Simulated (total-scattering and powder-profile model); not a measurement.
# Peak width and particle size: Ba₄NaBi₃O₁₂

Ba₄NaBi₃O₁₂ (space group Im3̄m, No. 229), a = 8.699 Å (computed by DFT). The scattering of neutrons by spheres cut from this crystal, 1.2, 1.6 and 2 nm across, was summed over all pairs of atoms (Debye's formula). The particles keep the crystal's positions; real surfaces would relax.

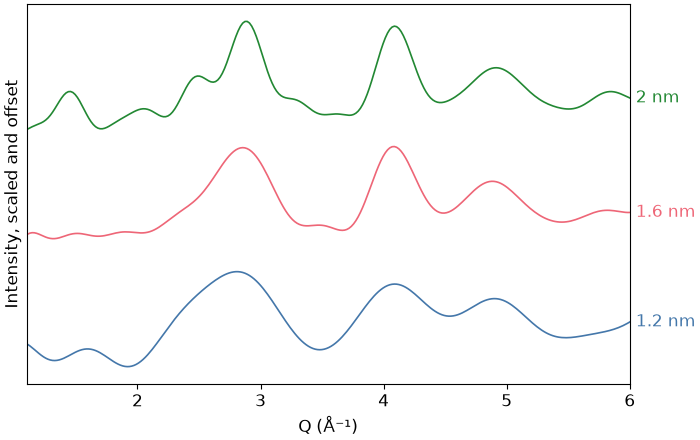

The strongest peak of the largest particle stands at 2.89 Å⁻¹. Its width at half height, counted from the valleys beside it, shrinks from 0.84 Å⁻¹ at 1.2 nm to 0.29 Å⁻¹ at 2 nm. A sphere of diameter D gives peaks about 7/D wide, 0.35 Å⁻¹ for 2 nm. The smallest particle has only 45 atoms, the largest 293. With so few, the lines of the crystal become broad humps. Cut out around one atom, the smallest sphere doesn't have the crystal's composition either: it holds 5 Bi, 8 Ba, 2 Na and 30 O atoms. The structure is taken as given: this run doesn't tell whether it is the form that the compound takes at room conditions.
